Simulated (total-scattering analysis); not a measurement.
# Neighbours in liquid (Ni₀.₅₀,Sr₀.₅₀)O

The sample is liquid (Ni₀.₅₀,Sr₀.₅₀)O at 2070 K, 512 atoms in a periodic box. The method: classical molecular dynamics, Morse and Coulomb pair potential with partial charges (Pedone, Malavasi, Menziani, Cormack and Segre, J. Phys. Chem. B 110, 11780 (2006)). The density is 3.98 g/cm³. All curves are averages over 5.2 ps.

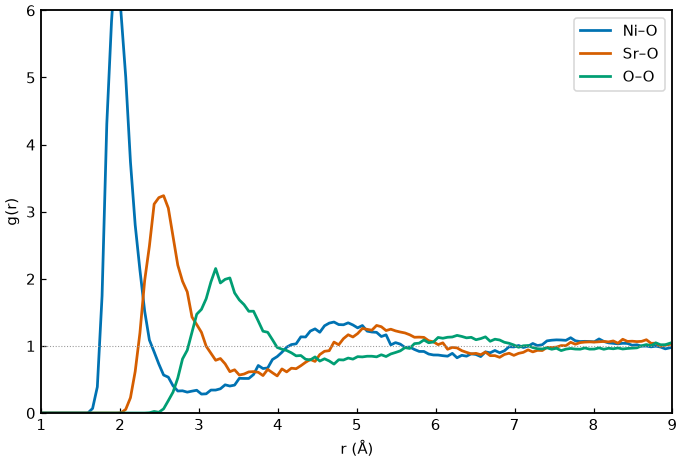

The first peak of Ni–O runs out of the frame, up to g = 6.9. Sr–Ni, Sr–Sr and Ni–Ni are left out.

## Read from the plot

1. How far apart are the nearest Ni–O neighbours?
2. Up to what distance does the first shell of O around Ni reach?
3. Each Ni has 4.17 O neighbours in that shell. The sample holds 25.2 % Ni and 50.0 % O atoms. How many Ni surround each O?

## Answers

1. 1.95 Å, where the Ni–O curve has its first maximum (its top lies above the frame).
2. To the first minimum, 3.06 Å.
3. 4.17 × 25.2/50.0 = 2.10, since both counts are of the same pairs.

Values given without a source come from calculations.

Run time: 2.4 min on 1 thread of Arm Neoverse V1, shared host (LAMMPS, dynamics of 58500 steps in all, Sr127Ni129O256, 512 atoms).
